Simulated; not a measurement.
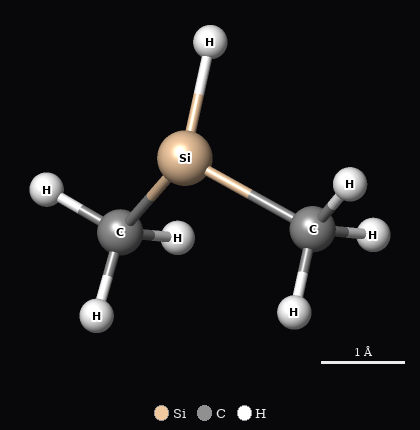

*The structure (ball-and-stick view, seen at a tilt).*

Single-point calculation, with input and output: C2H7Si

- system: C2H7Si, multiplicity 2
- method: UKS BHLYP-D4/def2-TZVPP

The geometry comes from this level: PBE0-D4/def2-TZVP.

Input:
```yaml
crystal:
  periodic: [false, false, false]
  atoms:
    - {symbol: Si, position_ang: [-0.366095, -1.036312, -0.126311]}
    - {symbol: C, position_ang: [0.181508, -1.038060, -1.921631]}
    - {symbol: C, position_ang: [-1.989742, -0.124410, 0.109347]}
    - {symbol: H, position_ang: [-0.484304, -2.438550, 0.378203]}
    - {symbol: H, position_ang: [-0.573438, -1.517097, -2.554106]}
    - {symbol: H, position_ang: [0.329984, -0.019168, -2.286656]}
    - {symbol: H, position_ang: [1.120055, -1.582280, -2.044612]}
    - {symbol: H, position_ang: [-1.899859, 0.920720, -0.195729]}
    - {symbol: H, position_ang: [-2.781172, -0.584975, -0.491411]}
    - {symbol: H, position_ang: [-2.303191, -0.146419, 1.155053]}
basis:
  gaussian: {orbitals: def2-TZVPP}
magnetization: {spin_polarized: true, initial_magnetization: 1}
hamiltonian: {xc: {name: BHLYP}, dispersion: d4}
```

Launched with:
```bash
dft run in.yaml --threads 4 --pin off --events-out ev --progress --plain --max-ram 66560MiB --backend cpu
```

What the program printed:
```
Functional definition: BHLYP
  name "BHLYP"
  cite "Becke, J. Chem. Phys. 98, 1372 (1993) doi:10.1063/1.464304"
  cite "Becke, Phys. Rev. A 38, 3098 (1988) doi:10.1103/PhysRevA.38.3098"
  cite "Lee, Yang & Parr, Phys. Rev. B 37, 785 (1988) doi:10.1103/PhysRevB.37.785"
  parameter a = 0.5
  exchange = (1 - a)*b88_x + a*exact_x
  correlation = lyp_c
1165 factors; their error is unknown
mean field evaluation 1: about -10057.9526 eV, gradient 3.8e1 eV
mean field evaluation 2: about -10059.4846 eV, gradient 3.2e1 eV
mean field evaluation 4: about -10064.5832 eV, gradient 5.1e-1 eV
mean field evaluation 8: about -10064.6300 eV, gradient 2.4e-1 eV
mean field evaluation 16: about -10064.6301 eV, gradient 7.7e-5 eV
mean field -10064.63009880 eV, -369.8683340796 hartree, gradient 7.7e-5 eV, S^2 0.751966; 0 other end points of the search recorded, 0 dependent functions left out
reference -10064.63028075 eV, -369.8683407661 hartree; 17, 16 occupied and 185, 186 virtual orbitals, 1165 factors
Total energy: -10064.82902392 eV, -369.8756444429 hartree
```

Summary:

```json
{"quantity": "outcome", "value": "converged"}
{"quantity": "total energy", "value": "−10064.8290 eV"}
{"quantity": "mean-field energy", "value": "−10064.6303 eV"}
{"quantity": "dispersion energy", "value": "−0.1987 eV"}
{"quantity": "⟨S²⟩", "value": "0.752"}
{"quantity": "SCF solution under orbital rotations", "value": "stable"}
{"quantity": "hardware", "value": "4 CPU threads, shared host"}
{"quantity": "wall time", "value": "2.5 s (CPU time 8.6 s)"}
{"quantity": "peak memory", "value": "0.89 GiB"}
```

Hardware used: 4 threads of AMD EPYC 7R13. The machine was shared, and the program was a development build.
